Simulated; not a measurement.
# Ru_Al in Al2O3 (R-3c), charge +1, part 2 of 2

How does the lattice of Al2O3 (R-3c) respond to Ru_Al at charge +1, and which states lie at the filling edge? The model is a cell of 80 host atoms with 1 Al taken out and 1 Ru put in.

Plane-wave PAW DFT, PBEsol; relaxation and single points of a defect supercell at fixed charge in a uniform background.

So far: The starting structure; Relaxation, PBEsol.

**2. Relaxation, PBEsol (continued)**

Level of this step: plane-wave PAW DFT, PBEsol; relaxation of all atoms of a defect supercell at fixed charge in a uniform background; PAW set soft_1.

Step by step:

| step | energy less that of the first step (eV) | largest force component (eV/Å) |
| --- | --- | --- |
| 1 | 0.0000 | 2.2134 |
| 2 | -1.7326 | 1.3255 |
| 3 | -2.5264 | 0.1218 |
| 4 | -2.5320 | 0.0276 |
| 5 | -2.5322 | 0.0041 |

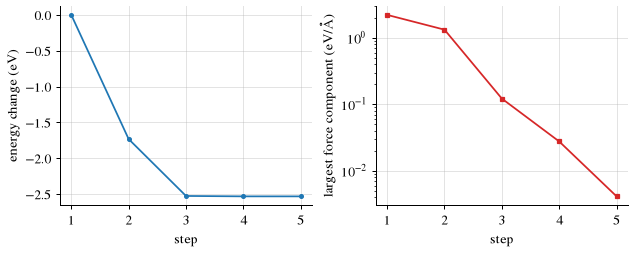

Energy and largest force along the relaxation.

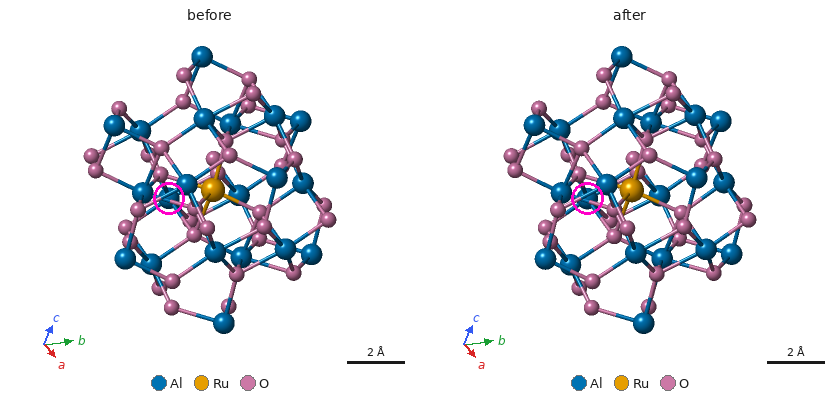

Before and after: the atoms that start within 5 Å of the centre. Al1, which moves most, is ringed if it is among them.

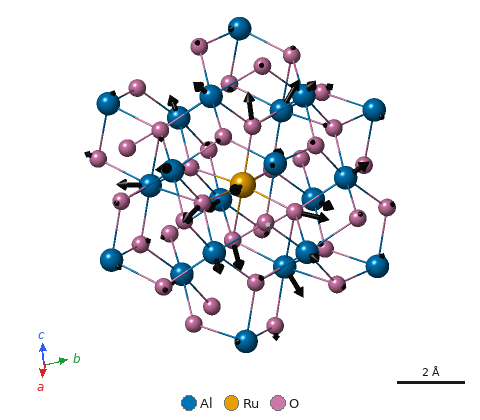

Displacements in the relaxation from the typed sites near the centre, exaggerated, the mean shift taken out; the longest in the cell stands for 0.09 Å.

The atoms that moved most (Å, from the sites as typed, ahead of the random displacement, the mean shift of all atoms taken out):

| atom | dx | dy | dz | length |
| --- | --- | --- | --- | --- |
| Al1 | 0.000 | 0.000 | -0.095 | 0.095 |
| O25 | -0.048 | -0.026 | -0.043 | 0.070 |
| O47 | 0.002 | 0.054 | -0.043 | 0.070 |
| O18 | 0.046 | -0.029 | -0.043 | 0.069 |
| Ru2 | 0.000 | 0.000 | -0.064 | 0.064 |
| O20 | -0.018 | -0.057 | 0.024 | 0.064 |
| O49 | 0.058 | 0.013 | 0.024 | 0.064 |
| O26 | -0.040 | 0.043 | 0.025 | 0.064 |

The largest force component ends at 0.0041 eV/Å, within the tolerance of 0.02 eV/Å. The energy fell by 2.53 eV, counted from the randomly displaced start.

Neighbours of Ru2 at the end:

| atom | distance (Å) |
| --- | --- |
| O26 | 1.953 |
| O20 | 1.953 |
| O49 | 1.953 |
| O18 | 1.995 |
| O25 | 1.995 |
| O47 | 1.996 |
| Al1 | 2.686 |
| Al33 | 2.845 |
| Al53 | 2.845 |
| Al63 | 2.845 |

**3. Levels and charges at this geometry**

Defect states can disperse in a cell of this size, so the energy is taken again at a 2×2×2 shifted mesh, on the relaxed structure. This run also reports how far each state near the gap is spread.

The sampling is now a 2×2×2 shifted mesh.

Input file qp1.point/input.yaml:

```yaml
crystal:
  checkpoint: "../qp1.relax_smeared.run"
  host: checkpoint
total_charge: 1
basis:
  ecutwfc: 420
  xc_grid: 2
hamiltonian:
  xc: pbesol
  pseudopotentials: { kind: paw, paw: { folder: soft_1 }, xc_functional: pbe }
kpoints:
  mp_grid: { grid: [2, 2, 2], shift: [0.5, 0.5, 0.5] }
scf:
  occupations: { method: fermi_dirac, width: 0.01 }
  max_iter: 60
output:
  forces: true
  eigenvalues: true
  charged_corrections:
    epsilon: [3.29, 3.29, 3.26]
    static_epsilon: [9.66, 9.66, 11.75]
    defect_position: [0.426023, 0.426023, 0.426023]
  eigenstates: { localisation: true }
  populations: true
checkpoint:
  read: "../qp1.relax_smeared.run"
  write: "../qp1.point.run"
  compress: false
  write_wavefunctions: false
  write_every: 100000
```

The run is started by

```bash
> dft run input.yaml --threads 4 --pin off --max-ram 15073MiB --backend cpu --events-out ev --progress --plain --runs-dir out
```

Numbers of over 12 decimals in the logs are rounded to 6 here.

Log:

```text
[...]
crystal.checkpoint: the structure is that of <dir>, a `relax` run, at its step 5: its result, under pbesol at a charge of 1 e; 80 atoms read, 0 with a starting moment; crystal.structure_sha256 for this input is
[...]
Crystal: 80 atoms, lattice volume = 684.717 Å³
Basis set: ecut = 420 eV, 13355 PW (Γ), exchange–correlation on 144×144×144 points (8 copies of the dense FFT grid, shifted against one another)
Bands: 278, of which v1, the nominal top of the filled ones, is band 198 counted from 1 (197 counted from 0)
Symmetry: 1 space group operations
[...]
k-points: 4 of 8 (time reversal used)
[...]
Stability of the state it starts from, as read at its close in the unpolarized treatment: not read negative (Ritz values of 1 − χ₀K, real part plus size of imaginary part, from 1.4 to 1.4, by its mixing steps under no symmetry)
[...]
iter 1 solved again at ethr=1.55e-5 eV; its pass at ethr=3.10e-3 eV (dr2=6.15e-2 eV) is discarded
[...]
SCF iter  16: F=-49125.520621 eV  HF=-49125.520621 eV  |F-HF|=6.50e-8  |Δ(HF+E_count)|=   3.78e-8  Δρ=5.29e-6  dr2=9.10e-8  ethr=2.53e-11  ⟨swp⟩=8.8  Hψ=3595  notcnv=0
SCF 1 converged in 16 iterations: F = -49125.520621 eV  dr2 = 9.10e-8
[...]
SCF converged after 16 iterations
Free energy (F): -49125.520621 eV
[...]
Internal energy: -49125.489374 eV  (E = F + TS)
E sigma→0 (E₀):  -49125.504997 eV
Entropy (-TS):   -0.031247 eV (-0.391 meV/atom)
Fermi energy:    9.260616 eV
[...]
--- Forces (eV/Å), atoms counted from 1 ---
  atom   1  Al    -0.00000275    -0.00070119     0.00921461
  atom   2  Ru     0.00054718     0.00115751    -0.04820091
  [... 15 atoms left out ...]
  atom  18  O      0.00054892    -0.00461626    -0.00691677
  [... 1 atom left out ...]
  atom  20  O     -0.00340834     0.00132264     0.03771852
  [... 4 atoms left out ...]
  atom  25  O     -0.00352098     0.00232431    -0.00605296
  atom  26  O      0.00229398     0.00279151     0.03578754
  [... 6 atoms left out ...]
  atom  33  Al     0.00774166     0.00660183     0.01545333
  [... 13 atoms left out ...]
  atom  47  O      0.00129137     0.00244640    -0.00421525
  [... 1 atom left out ...]
  atom  49  O     -0.00001242    -0.00326200     0.03694715
  [... 13 atoms left out ...]
  atom  63  Al     0.00101040    -0.01059515     0.01642761
  [... 17 atoms left out ...]
  max |Σ_I F_I| component: 2.36e-5 eV/Å
[...]
F Makov-Payne    = n/a  (the rows are of the electrons' constant alone; dft place-levels tells what screens the charge)
[...]
--- Band table (eV) ---
[...]
[... further k-points left out ...]
--- Löwdin populations: 80 sites ---
  site symbol       q [e]
     0     Al      1.7518
     1     Ru     14.6387
  [... 15 atoms left out ...]
    17      O      6.6870
  [... 1 atom left out ...]
    19      O      6.6698
  [... 4 atoms left out ...]
    24      O      6.6871
    25      O      6.6697
  [... 6 atoms left out ...]
    32     Al      1.7553
  [... 13 atoms left out ...]
    46      O      6.6872
  [... 1 atom left out ...]
    48      O      6.6699
  [... 13 atoms left out ...]
    62     Al      1.7552
  [... 17 atoms left out ...]
  spilling = 0.007605 (of n_electrons = 396.000000)
```

The job ended after 68 s (4 threads of Arm Neoverse V2, shared host; peak memory 3.6 GiB).

Under PBEsol at a 2×2×2 shifted mesh the largest force component on this structure is 0.05 eV/Å.

From eigenstates.tsv, first k-point; energies on the run's zero. The participation number counts the atoms that a state is spread over, of 80; bands count from 0.

| spin | band | energy (eV) | occupation | participation | largest share on | share |
| --- | --- | --- | --- | --- | --- | --- |
| both | 193 | 7.566 | 2.00 | 29.4 | O35 | 0.06 |
| both | 194 | 7.714 | 2.00 | 48.7 | O36 | 0.03 |
| both | 195 | 7.731 | 2.00 | 47.1 | O37 | 0.03 |
| both | 196 | 9.238 | 1.81 | 2.5 | Ru2 | 0.62 |
| both | 197 | 9.245 | 1.66 | 2.6 | Ru2 | 0.60 |
| both | 198 | 9.257 | 1.18 | 2.6 | Ru2 | 0.61 |
| both | 199 | 12.737 | 0.00 | 3.0 | Ru2 | 0.56 |
| both | 200 | 12.747 | 0.00 | 3.0 | Ru2 | 0.56 |
| both | 201 | 14.179 | 0.00 | 79.0 | Al1 | 0.02 |
| both | 202 | 15.653 | 0.00 | 77.8 | Al1 | 0.02 |
| both | 203 | 16.705 | 0.00 | 70.6 | Al1 | 0.03 |

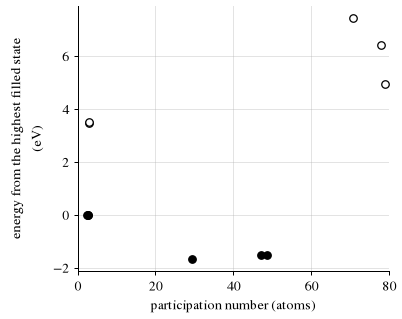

States next to the filling edge at the first k-point: energy against spread. Filled marks are occupied, open marks empty.

Valence electrons by atom (Löwdin), nearest atoms first, with the excess over far atoms of the same element, which can also hold differences between inequivalent host sites (the log counts sites from 0):

| atom | distance from the centre (Å) | electrons | excess |
| --- | --- | --- | --- |
| Ru2 | 0.06 | 14.639 | - |
| O26 | 1.92 | 6.670 | -0.100 |
| O20 | 1.93 | 6.670 | -0.100 |
| O49 | 1.93 | 6.670 | -0.100 |
| O25 | 2.04 | 6.687 | -0.083 |
| O47 | 2.04 | 6.687 | -0.083 |
| O18 | 2.04 | 6.687 | -0.083 |
| Al1 | 2.75 | 1.752 | 0.015 |

**4. Outcome**

| Quantity | Value |
| --- | --- |
| charge | +1 |
| total moment | none, the run has no spin polarisation |
| energy over the lowest state of this charge, uncorrected | 0.48 eV |
| energy gained in the first finished relaxation of this state as set up | 2.53 eV, from the randomly displaced start |
| largest displacement from the ideal sites | 0.09 Å |
| neighbours of Ru2 | O 1.95, O 1.95, O 1.95, O 2.00, O 2.00, O 2.00 Å |
| correction by place-levels, image charge and alignment (PBEsol) | 0.51 eV |
| move of Ru2 off its site | 0.06 Å |
| states at the filling edge | filled in part |

In words: At charge +1 the cell relaxes by 2.53 eV from its start (a figure that depends in part on that start) in its first finished relaxation; after the last one (PBEsol) atoms stand up to 0.09 Å from the ideal sites. place-levels (PBEsol) holds charge +1 at 2 μB (lowest), 0 μB (0.47 eV over the lowest) and 4 μB (2.06 eV over the lowest), and puts (+2/+1) at 0.82 eV and (+1/0) at 1.93 eV above the valence top, with a gap of 6.04 eV. Another run of this charge, with another spin or start, lies 0.48 eV lower under PBEsol at a 2×2×2 shifted mesh, so this is not the ground state. The energy fell by 2.532 eV from the randomly displaced start; against the sites as typed, Al1 ends farthest off, by 0.09 Å, once the mean shift is taken out. Under PBEsol at a 2×2×2 shifted mesh, some levels at the filling edge are filled in part, under a smearing of 0.01 eV. Fixed occupations did not converge here, and a width of 0.01 eV did. Keep in mind: PBEsol makes the gap too small and tends to spread out bound carriers; spin–orbit coupling, which can matter with heavy atoms, is left out.

[Logs are printed without paths, hosts, clocks, repeated set-up lines and the standing remarks that a program may print on its own settings, such as how far it seeks lower states.]

[Hosts, paths, dates, database ids (printed as entryN), source tags and the programs' standing remarks are cut or masked in the printed files.]

[A defect's name tells the site on which it was built; relaxed atoms can leave that site.]

[For some hosts the program warned that the k-mesh of the response run may be too coarse for force constants and the static dielectric constant; such warnings are not shown here.]
